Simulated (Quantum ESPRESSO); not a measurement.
# The valence band of CsI as photoemission sees it, part 15 of 17

Aim: the valence spectrum of CsI from He I to hard X-rays, and which orbitals make each feature.

Quantum ESPRESSO 7.5; DFT, PBE, plane waves, ultrasoft GBRV pseudopotentials, scalar-relativistic (the session's first sound run).

So far. Step 13 (With LDA: bands): At this level the gap is 3.53 eV on the path. Step 14 (Other settings: self-consistent run: diagonalization = …): Against step 2 (now other solver), the free energy stays within 0.05 meV an atom and the gap on the k-mesh stays at 3.89 eV. The two runs end at the same energy.

## (16) Projected DOS and spectra: diagonalization = "paro"

Level of this step: DFT, PBE, plane waves, ultrasoft GBRV pseudopotentials, scalar-relativistic; changed: diagonalization = "paro" (Quantum ESPRESSO).

projwfc.x splits the states by atom and shell, which the spectra need, since each shell has its own cross section.

projwfc.in

```
&projwfc
  prefix = 'pes'
  outdir = './tmp'
  filpdos = 'pes'
  ngauss = 0
  degauss = 0.00735
  DeltaE = 0.05
  Emin = -23.8
  Emax = 18.2
/
```

Run with:

```bash
> OMP_NUM_THREADS=1 mpirun -n 4 projwfc.x -nk 4 -in projwfc.in > projwfc.out
```

Output:

```text
[banner, memory and clock lines left out]
Program PROJWFC v.7.5 starts

          URL

     ./tmp/pes.save/

     IMPORTANT: XC functional enforced from input :
     Exchange-correlation= PBE
                           (   1   4   3   4   0   0   0)
     Any further DFT definition will be discarded
     Please, verify this is what you really want

     G-vector sticks info

     Check: negative core charge=   -0.000002

     Gaussian broadening (read from input): ngauss,degauss=   0    0.007350

     Calling projwave ....

  Problem Sizes
  natomwfc =           17
  nbnd     =           16
  nkstot   =           56
  npwx     =         2800
  nkb      =           36

     Atomic states used for projection
     (read from pseudopotential files):

     state #   1: atom   1 (Cs ), wfc  1 (l=0 m= 1)
     state #   2: atom   1 (Cs ), wfc  2 (l=1 m= 1)
     state #   3: atom   1 (Cs ), wfc  2 (l=1 m= 2)
     state #   4: atom   1 (Cs ), wfc  2 (l=1 m= 3)
     state #   5: atom   1 (Cs ), wfc  3 (l=2 m= 1)
     state #   6: atom   1 (Cs ), wfc  3 (l=2 m= 2)
     state #   7: atom   1 (Cs ), wfc  3 (l=2 m= 3)
     state #   8: atom   1 (Cs ), wfc  3 (l=2 m= 4)
     state #   9: atom   1 (Cs ), wfc  3 (l=2 m= 5)
     state #  10: atom   1 (Cs ), wfc  4 (l=0 m= 1)
     state #  11: atom   1 (Cs ), wfc  5 (l=1 m= 1)
     state #  12: atom   1 (Cs ), wfc  5 (l=1 m= 2)
     state #  13: atom   1 (Cs ), wfc  5 (l=1 m= 3)
     state #  14: atom   2 (I  ), wfc  1 (l=0 m= 1)
     state #  15: atom   2 (I  ), wfc  2 (l=1 m= 1)
     state #  16: atom   2 (I  ), wfc  2 (l=1 m= 2)
     state #  17: atom   2 (I  ), wfc  2 (l=1 m= 3)

 k =   0.0000000000  0.0000000000  0.0000000000
==== e(   1) =   -17.24838 eV ====
     psi = 0.961*[#   1]+0.039*[#  10]
    |psi|^2 = 1.000
==== e(   2) =    -7.52369 eV ====
     psi = 0.758*[#  14]+0.233*[#  10]+0.009*[#   1]
    |psi|^2 = 1.000
==== e(   3) =    -3.94885 eV ====
     psi = 0.316*[#   2]+0.316*[#   3]+0.316*[#   4]+0.013*[#  11]+0.013*[#  12]
          +0.013*[#  13]+0.004*[#  15]+0.004*[#  16]+0.004*[#  17]
    |psi|^2 = 1.000
==== e(   4) =    -3.94885 eV ====
     psi = 0.316*[#   2]+0.316*[#   3]+0.316*[#   4]+0.013*[#  11]+0.013*[#  12]
          +0.013*[#  13]+0.004*[#  15]+0.004*[#  16]+0.004*[#  17]
    |psi|^2 = 1.000
==== e(   5) =    -3.94885 eV ====
     psi = 0.316*[#   2]+0.316*[#   3]+0.316*[#   4]+0.013*[#  11]+0.013*[#  12]
          +0.013*[#  13]+0.004*[#  15]+0.004*[#  16]+0.004*[#  17]
    |psi|^2 = 1.000
==== e(   6) =     3.04341 eV ====
     psi = 0.324*[#  15]+0.324*[#  16]+0.324*[#  17]+0.006*[#   2]+0.006*[#   3]
          +0.006*[#   4]+0.002*[#  11]+0.002*[#  12]+0.002*[#  13]
    |psi|^2 = 0.996
==== e(   7) =     3.04341 eV ====
     psi = 0.324*[#  15]+0.324*[#  16]+0.324*[#  17]+0.006*[#   2]+0.006*[#   3]
          +0.006*[#   4]+0.002*[#  11]+0.002*[#  12]+0.002*[#  13]
    |psi|^2 = 0.996
==== e(   8) =     3.04341 eV ====
     psi = 0.324*[#  15]+0.324*[#  16]+0.324*[#  17]+0.006*[#   2]+0.006*[#   3]
          +0.006*[#   4]+0.002*[#  11]+0.002*[#  12]+0.002*[#  13]
    |psi|^2 = 0.996
==== e(   9) =     7.01627 eV ====
     psi = 0.724*[#  10]+0.241*[#  14]+0.030*[#   1]
    |psi|^2 = 0.995
==== e(  10) =     7.32550 eV ====
     psi = 0.486*[#   5]+0.486*[#   8]
    |psi|^2 = 0.971
==== e(  11) =     7.32550 eV ====
     psi = 0.486*[#   5]+0.486*[#   8]
    |psi|^2 = 0.971
==== e(  12) =    10.91345 eV ====
     psi = 0.260*[#   6]+0.260*[#   7]+0.260*[#   9]
    |psi|^2 = 0.780
==== e(  13) =    10.91345 eV ====
     psi = 0.260*[#   6]+0.260*[#   7]+0.260*[#   9]
    |psi|^2 = 0.780
==== e(  14) =    10.91345 eV ====
     psi = 0.260*[#   6]+0.260*[#   7]+0.260*[#   9]
    |psi|^2 = 0.780
==== e(  15) =    13.37398 eV ====
     psi = 0.003*[#   5]+0.003*[#   8]
    |psi|^2 = 0.005
==== e(  16) =    13.37398 eV ====
     psi = 0.003*[#   5]+0.003*[#   8]
    |psi|^2 = 0.005

 k =   0.0000000000  0.0000000000  0.1000000000
[...]
psi = 0.952*[#   1]+0.029*[#  10]+0.006*[#  11]+0.006*[#  12]+0.006*[#  13]

[...]
psi = 0.753*[#  14]+0.207*[#  10]+0.009*[#   1]+0.009*[#  11]+0.009*[#  12]
          +0.009*[#  13]+0.001*[#   2]+0.001*[#   3]+0.001*[#   4]
[...]
psi = 0.315*[#   2]+0.315*[#   3]+0.315*[#   4]+0.008*[#  11]+0.008*[#  12]
          +0.008*[#  13]+0.006*[#   5]+0.006*[#   8]+0.004*[#  15]+0.004*[#  16]
          +0.004*[#  17]+0.003*[#  14]+0.002*[#  10]
[...]
psi = 0.315*[#   2]+0.315*[#   3]+0.315*[#   4]+0.013*[#  11]+0.013*[#  12]
          +0.013*[#  13]+0.004*[#  15]+0.004*[#  16]+0.004*[#  17]
[...]
psi = 0.315*[#   2]+0.315*[#   3]+0.315*[#   4]+0.013*[#  11]+0.013*[#  12]
          +0.013*[#  13]+0.004*[#  15]+0.004*[#  16]+0.004*[#  17]
[...]
psi = 0.305*[#  15]+0.305*[#  16]+0.305*[#  17]+0.021*[#  10]+0.017*[#   5]
          +0.017*[#   8]+0.007*[#  14]+0.005*[#   2]+0.005*[#   3]+0.005*[#   4]
          +0.003*[#   1]
[...]
psi = 0.323*[#  15]+0.323*[#  16]+0.323*[#  17]+0.005*[#   2]+0.005*[#   3]
          +0.005*[#   4]+0.002*[#   6]+0.002*[#   7]+0.002*[#   9]+0.002*[#  11]
          +0.002*[#  12]+0.002*[#  13]
[...]
psi = 0.323*[#  15]+0.323*[#  16]+0.323*[#  17]+0.005*[#   2]+0.005*[#   3]
          +0.005*[#   4]+0.002*[#   6]+0.002*[#   7]+0.002*[#   9]+0.002*[#  11]
          +0.002*[#  12]+0.002*[#  13]
[...]
psi = 0.652*[#  10]+0.227*[#  14]+0.026*[#   1]+0.014*[#   5]+0.014*[#   8]
          +0.012*[#  11]+0.012*[#  12]+0.012*[#  13]+0.007*[#  15]+0.007*[#  16]
          +0.007*[#  17]+0.002*[#   2]+0.002*[#   3]+0.002*[#   4]
[...]
psi = 0.485*[#   5]+0.485*[#   8]
[...]
psi = 0.431*[#   5]+0.431*[#   8]+0.024*[#  10]+0.014*[#  15]+0.014*[#  16]
          +0.014*[#  17]+0.004*[#  14]+0.004*[#  11]+0.004*[#  12]+0.004*[#  13]
          +0.002*[#   1]+0.001*[#   2]+0.001*[#   3]+0.001*[#   4]
[...]
+0.008*[#  13]+0.001*[#  15]+0.001*[#  16]+0.001*[#  17]
[...]
+0.008*[#  13]+0.001*[#  15]+0.001*[#  16]+0.001*[#  17]
[...]
psi = 0.263*[#   6]+0.263*[#   7]+0.263*[#   9]
[...]
psi = 0.002*[#   5]+0.002*[#   8]
[...]
+0.006*[#   8]+0.002*[#   2]+0.002*[#   3]+0.002*[#   4]+0.001*[#   1]

[...]
k =   0.0000000000  0.0000000000  0.2000000000
[...]
+0.007*[#   5]+0.007*[#   8]
[...]
+0.022*[#  13]
[...]
+0.022*[#  13]
[...]
+0.084*[#   8]+0.025*[#   1]
[...]
+0.023*[#   9]
[...]
+0.023*[#   9]
[...]
psi = 0.488*[#   5]+0.488*[#   8]
[...]
+0.014*[#   3]+0.014*[#   4]
[...]
+0.093*[#  10]+0.052*[#   1]
[...]
+0.023*[#  17]
[...]
+0.023*[#  17]
[...]
psi = 0.324*[#   6]+0.324*[#   7]+0.324*[#   9]
[...]
k =   0.0000000000  0.1000000000  0.1000000000
[...]
+0.002*[#  15]+0.002*[#  16]+0.002*[#  17]
[...]
+0.007*[#   2]+0.007*[#   3]+0.007*[#   4]
[...]
+0.015*[#  16]+0.015*[#  17]+0.008*[#   1]
[...]
psi = 0.247*[#   6]+0.247*[#   7]+0.247*[#   9]
[...]
+0.001*[#   2]+0.001*[#   3]+0.001*[#   4]
[...]
+0.002*[#   2]+0.002*[#   3]+0.002*[#   4]
[...]
k =   0.0000000000  0.1000000000  0.2000000000
[...]
+0.003*[#  12]+0.003*[#  13]+0.001*[#  10]
[...]
+0.002*[#   2]+0.002*[#   3]+0.002*[#   4]
[...]
k =   0.0000000000  0.1000000000  0.3000000000
[...]
+0.001*[#   6]+0.001*[#   7]+0.001*[#   9]
[...]
+0.004*[#   2]+0.004*[#   3]+0.004*[#   4]
[...]
k =   0.0000000000  0.1000000000  0.4000000000
[...]
k =   0.0000000000  0.1000000000 -0.5000000000
[...]
+0.002*[#   2]+0.002*[#   3]+0.002*[#   4]
[...]
+0.001*[#  15]+0.001*[#  16]+0.001*[#  17]
[...]
+0.002*[#   2]+0.002*[#   3]+0.002*[#   4]
[...]
k =   0.0000000000  0.2000000000  0.2000000000
[...]
psi = 0.238*[#   6]+0.238*[#   7]+0.238*[#   9]
[...]
k =   0.0000000000  0.2000000000  0.3000000000
[...]
k =   0.0000000000  0.2000000000  0.4000000000
[...]
k =   0.0000000000  0.2000000000 -0.5000000000
[...]
k =   0.0000000000  0.3000000000  0.3000000000
[...]
psi = 0.247*[#   6]+0.247*[#   7]+0.247*[#   9]
[...]
psi = 0.263*[#   6]+0.263*[#   7]+0.263*[#   9]
[...]
psi = 0.855*[#   1]+0.055*[#   5]+0.055*[#   8]+0.035*[#  10]
[...]
psi = 0.739*[#  14]+0.087*[#   6]+0.087*[#   7]+0.087*[#   9]
[...]
psi = 0.332*[#  15]+0.332*[#  16]+0.332*[#  17]
[...]
psi = 0.392*[#   5]+0.392*[#   8]+0.109*[#  10]+0.063*[#   1]
[...]
psi = 0.240*[#  14]+0.227*[#   6]+0.227*[#   7]+0.227*[#   9]
[...]
psi = 0.270*[#   6]+0.270*[#   7]+0.270*[#   9]
[...]
psi = 0.270*[#   6]+0.270*[#   7]+0.270*[#   9]
[...]
psi = 0.634*[#  10]+0.067*[#   1]+0.038*[#   5]+0.038*[#   8]
[...]
psi = 0.486*[#   5]+0.486*[#   8]
[...]
k =   0.1000000000  0.1000000000  0.4000000000
[...]
k =   0.1000000000  0.1000000000 -0.5000000000
[...]
k =   0.1000000000  0.2000000000  0.2000000000
[...]
psi = 0.307*[#  15]+0.307*[#  16]+0.307*[#  17]+0.013*[#   6]+0.013*[#   7
[... cut ...]
[...]
k =   0.1000000000  0.3000000000  0.4000000000
[...]
+0.003*[#   3]+0.003*[#   4]+0.002*[#  14]
[...]
k =   0.1000000000  0.3000000000 -0.5000000000
[...]
+0.002*[#   2]+0.002*[#   3]+0.002*[#   4]
[...]
+0.002*[#  13]
[...]
+0.003*[#   2]+0.003*[#   3]+0.003*[#   4]
[...]
+0.003*[#   2]+0.003*[#   3]+0.003*[#   4]
[...]
k =   0.1000000000  0.4000000000  0.4000000000
[...]
+0.001*[#   4]
[...]
+0.004*[#  13]+0.001*[#   6]+0.001*[#   7]+0.001*[#   9]
[...]
+0.001*[#   9]
[...]
+0.025*[#  13]+0.005*[#   5]+0.005*[#   8]+0.003*[#  10]
[...]
+0.005*[#   1]
[...]
+0.011*[#   7]+0.011*[#   9]+0.010*[#   5]+0.010*[#   8]
[...]
+0.003*[#   2]+0.003*[#   3]+0.003*[#   4]+0.002*[#  14]
[...]
+0.003*[#  17]
[...]
+0.002*[#  14]
[...]
+0.015*[#   9]+0.005*[#   2]+0.005*[#   3]+0.005*[#   4]
[...]
+0.001*[#  15]+0.001*[#  16]+0.001*[#  17]
[...]
k =   0.1000000000  0.4000000000 -0.5000000000
[...]
+0.001*[#   6]+0.001*[#   7]+0.001*[#   9]
[...]
+0.026*[#  13]+0.004*[#   5]+0.004*[#   8]+0.003*[#  10]
[...]
+0.003*[#   1]
[...]
+0.003*[#   2]+0.003*[#   3]+0.003*[#   4]
[...]
+0.017*[#   7]+0.017*[#   9]+0.005*[#   1]+0.004*[#   2]+0.004*[#   3]
          +0.004*[#   4]
[...]
+0.038*[#  17]+0.020*[#   6]+0.020*[#   7]+0.020*[#   9]+0.007*[#  14]
          +0.002*[#   2]+0.002*[#   3]+0.002*[#   4]
[...]
+0.012*[#  12]+0.012*[#  13]+0.001*[#  15]+0.001*[#  16]+0.001*[#  17]

[...]
+0.002*[#  16]+0.002*[#  17]+0.001*[#   6]+0.001*[#   7]+0.001*[#   9]

[...]
k =   0.1000000000 -0.5000000000 -0.5000000000
[...]
+0.006*[#  12]+0.006*[#  13]
[...]
psi = 0.756*[#  14]+0.081*[#   6]+0.081*[#   7]+0.081*[#   9]
[...]
+0.009*[#  17]+0.008*[#  11]+0.008*[#  12]+0.008*[#  13]+0.002*[#   6]
          +0.002*[#   7]+0.002*[#   9]
[...]
psi = 0.315*[#   2]+0.315*[#   3]+0.315*[#   4]+0.009*[#  15]+0.009*[#  16]
          +0.009*[#  17]+0.008*[#  11]+0.008*[#  12]+0.008*[#  13]+0.002*[#   6]
          +0.002*[#   7]+0.002*[#   9]
    |psi|^2 = 1.000
==== e(   5) =    -3.88166 eV ====
     psi = 0.303*[#   2]+0.303*[#   3]+0.303*[#   4]+0.027*[#  11]+0.027*[#  12]
          +0.027*[#  13]+0.004*[#   5]+0.004*[#   8]+0.003*[#  10]
    |psi|^2 = 1.000
==== e(   6) =     2.23057 eV ====
     psi = 0.266*[#  15]+0.266*[#  16]+0.266*[#  17]+0.039*[#  11]+0.039*[#  12]
          +0.039*[#  13]+0.016*[#   2]+0.016*[#   3]+0.016*[#   4]+0.012*[#   6]
          +0.012*[#   7]+0.012*[#   9]
    |psi|^2 = 0.999
==== e(   7) =     2.23057 eV ====
     psi = 0.266*[#  15]+0.266*[#  16]+0.266*[#  17]+0.039*[#  11]+0.039*[#  12]
          +0.039*[#  13]+0.016*[#   2]+0.016*[#   3]+0.016*[#   4]+0.012*[#   6]
          +0.012*[#   7]+0.012*[#   9]
    |psi|^2 = 0.999
==== e(   8) =     2.96375 eV ====
     psi = 0.317*[#  15]+0.317*[#  16]+0.317*[#  17]+0.012*[#   6]+0.012*[#   7]
          +0.012*[#   9]+0.008*[#  14]
    |psi|^2 = 0.996
==== e(   9) =     7.57625 eV ====
     psi = 0.388*[#   5]+0.388*[#   8]+0.127*[#  10]+0.046*[#   1]+0.003*[#   2]
          +0.003*[#   3]+0.003*[#   4]
    |psi|^2 = 0.959
==== e(  10) =     8.35478 eV ====
     psi = 0.221*[#   6]+0.221*[#   7]+0.221*[#   9]+0.217*[#  14]+0.014*[#  15]
          +0.014*[#  16]+0.014*[#  17]
    |psi|^2 = 0.924
==== e(  11) =     9.29608 eV ====
     psi = 0.252*[#   6]+0.252*[#   7]+0.252*[#   9]+0.013*[#  11]+0.013*[#  12]
          +0.013*[#  13]+0.004*[#  15]+0.004*[#  16]+0.004*[#  17]
    |psi|^2 = 0.810
==== e(  12) =     9.29608 eV ====
```

The job ended after 1.1 s (4 MPI ranks of Arm Neoverse V2, shared host).

This step gave:

```
gap from the DOS mesh                          : 3.888 eV
share of occupied states in no projected shell : 8.00e-4 of the occupied states in the window
```

The DOS has structure finer than the step of the table below, so its rows give means over 2.5 eV, whole bins alone (the curve runs from -20.7 to 8.55 eV). Peaks (eV: height): total -20.35: 10.3, -10.55: 7.29, -7.15: 13.2, -0.25: 6.79; Cs 5p -7.25: 12.3; I 5p -1.05: 4.76, -0.25: 6.32; I 5s -10.55: 5.35; Cs 5d 5.25: 2.56, 6.25: 3.38, 6.95: 2.23, 7.45: 2.84.

DOS against E, zero at the valence-band maximum; means over each step; 7 of 8 lines; values in states/eV/cell:

```tsv
E (eV)	total	Cs 5p	I 5p	I 5s	Cs 5d	Cs 6p	Cs 6s
-12.5	0	0	0	0	0	0	0
-10.0	0.800	0.00726	1.5e-4	0.594	0.0907	0.0857	0.0225
-7.5	2.40	2.24	0.0214	0.0182	0.0476	0.0555	0.0135
-5.0	0	0	0	0	0	0	0
-2.5	0.133	0	0.0949	1.4e-4	0.0201	0.00513	0.0124
0.0	2.27	0	1.92	0.00637	0.188	0.113	0.0398
2.5	4.3e-5	0	0	1.0e-5	0	0	3.3e-5
5.0	1.92	0	0.0738	0.134	1.26	0.131	0.161
```

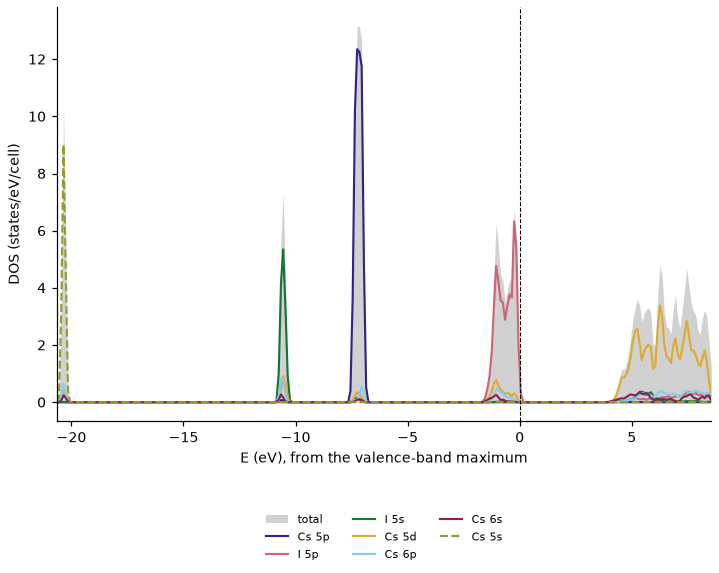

DOS, plotted against E.

This run's widths, added to any smearing of the DOS itself: Gaussian 0.15 eV, Lorentzian 0.2 eV plus 0.08 an eV of depth. The intensity by binding energy, zero at the valence-band maximum; values in % of the maximum within 13 eV:

```tsv
binding energy (eV)	21.2 eV	60 eV	100 eV	1486.7 eV	5950 eV
0.0	22.1	29.4	30.0	30.8	29.5
2.5	1.62	1.97	2.03	2.06	2.04
5.0	3.64	3.81	3.91	3.89	3.95
7.5	71.2	71.4	71.5	71.5	71.5
10.0	-	8.18	12.4	11.2	14.2
12.5	-	1.58	2.29	2.10	2.60
15.0	-	0.706	1.07	0.996	1.24
17.5	-	1.05	1.89	1.75	2.33
20.0	-	7.60	15.0	13.9	18.9
```

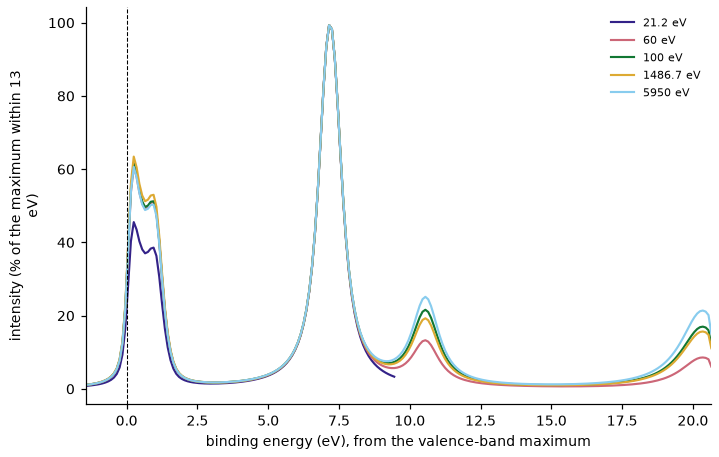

Intensity against binding energy.

Spectra as before, but with a recipe of its own (widths, and in some runs the light), which changes peak heights and what is resolved: Gaussian 0.15 eV, Lorentzian 0.2 eV plus 0.08 times the binding energy, unpolarised light, analyser at 45°, Fermi edge at 20 K; some photon energies differ too.

The gap from the DOS mesh moves by 0.00 eV at most against the base run, so this change doesn't matter for them.

(Continued in part 16 of 17.)

[Logs are printed without paths, hosts, clocks, repeated set-up lines and the standing remarks that a program may print on its own settings, such as how far it seeks lower states.]

[Hosts, paths, dates, database ids (printed as entryN), source tags and the programs' standing remarks are cut or masked in the printed files.]

[Maps of the electrostatic potential energy from the unnamed code leave out the sawtooth potential of an applied field or a dipole correction, so their vacuum need not be flat; work functions include it.]

[Peak lists hold at most the 14 tallest peaks of each spectrum; further lines can be left out.]
